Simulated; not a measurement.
# The band structure of CsSnI₃ by LDA, PBE and r²SCAN

CsSnI₃ (space group Pm3̄m, No. 221), a = 6.206 Å. The same cell and path were run with LDA, PBE and r²SCAN. Each set has its zero at its own valence-band top.

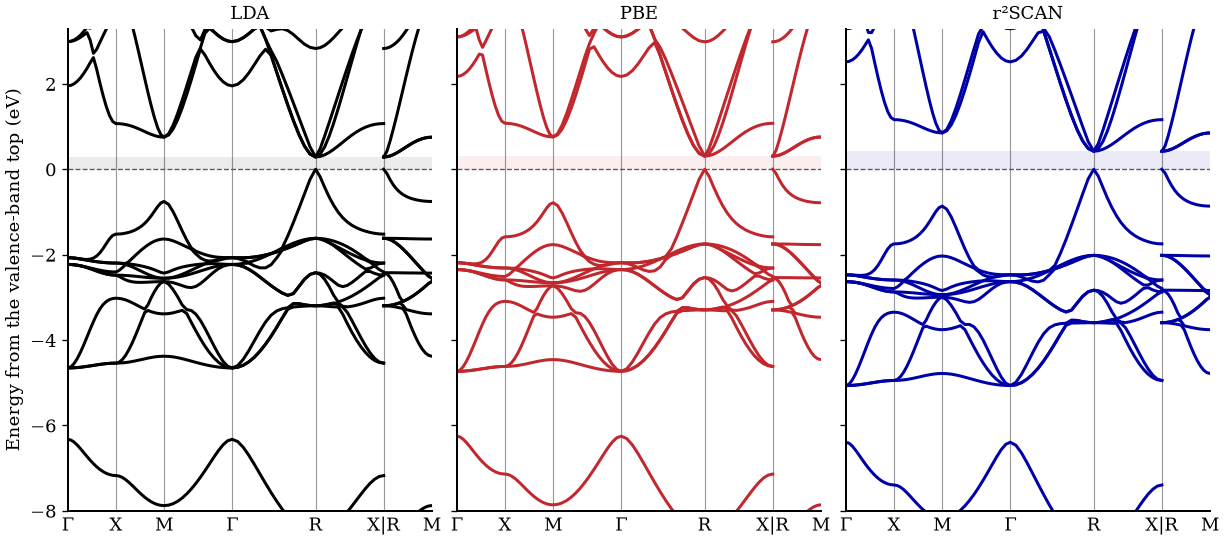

| functional | gap on the path (eV) | smallest vertical gap (eV) | valence top | conduction bottom |
| --- | --- | --- | --- | --- |
| LDA | 0.29 | 0.29 | R | R |
| PBE | 0.31 | 0.31 | R | R |
| r²SCAN | 0.42 | 0.42 | R | R |

r²SCAN gives the widest gap on this path, 0.42 eV, and LDA the narrowest, 0.29 eV: 0.13 eV apart. Both band edges stay at the same points. Spin–orbit coupling is left out; with I and Sn in the crystal it would split and shift some of these bands, gaps included.

Unless a measurement is named, the values are calculated.

Run times and hardware (SCF, bands and DOS, CsSnI3, 5 atoms, k-mesh 4×4×4, dense mesh 8×8×8), all on 2 threads of Arm Neoverse V1, shared host:

| level | cutoff | wall time |
| --- | --- | --- |
| PBE | 420 eV | 43 s |
| LDA | 420 eV | 48 s |
| r2SCAN | 500 eV | 81 s |
